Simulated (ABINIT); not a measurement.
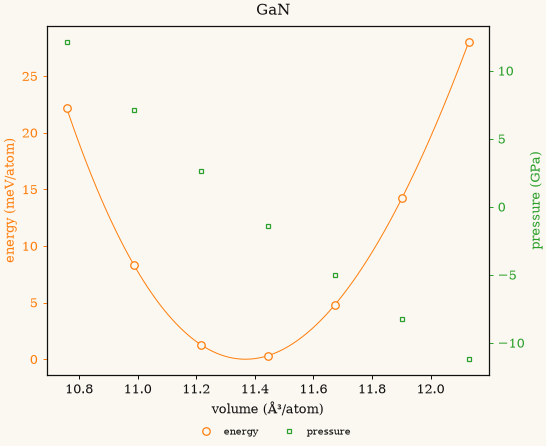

Plotted: energy and pressure against volume for GaN, space group F-43m (No. 216).

The given structure:
```xyz
2
Lattice="0.0000 2.2535 2.2535 2.2535 0.0000 2.2535 2.2535 2.2535 0.0000" Properties=species:S:1:pos:R:3 pbc="T T T"
Ga    0.0000    0.0000    0.0000
N     1.1268    1.1268    1.1268
```

How it was computed, with ABINIT 10.8.3: plane-wave DFT, no spin polarisation; energies at scaled volumes of the given cell, shape and fractions fixed, counted from the fit's minimum, third-order Birch-Murnaghan fit. Level: r2SCAN.

k mesh 6×6×6; occupations Fermi–Dirac; smearing width 0.05 eV; potentials unnamed-code PAW PBE default generated set, frozen core; wave cutoff 517 eV; program settings ecut fine grid 1034.03 eV.

> What equilibrium volume and bulk modulus follow from the curve?

A third-order Birch–Murnaghan fit gives V0 = 11.37 Å³/atom, B0 = 197 GPa and B′ = 4.2.

> Read off the course of the pressure.

It falls from 12.14 GPa at volume 10.76 Å³/atom to −11.20 GPa at 12.13 Å³/atom, and changes sign near 11.37 Å³/atom.

Note: paw spheres overlap; pressures at fixed basis lie under the slope of the energies.

The computed values:

```
volume (Å³/atom)  energy (meV/atom)  pressure (GPa)
           10.76              22.17           12.14
           10.99               8.35            7.14
           11.21               1.29            2.66
           11.44               0.31           -1.38
           11.67               4.80           -5.02
           11.90              14.20           -8.27
           12.13              28.04          -11.20
```

The r2SCAN equation of state behind this (2 atoms in its input) took 3.9 min of wall time on 4 MPI ranks of Arm Neoverse V1. The command was `mpirun --bind-to none -np 4 abinit run.abi > log 2>&1`. The host was shared with other jobs, which can slow a run.
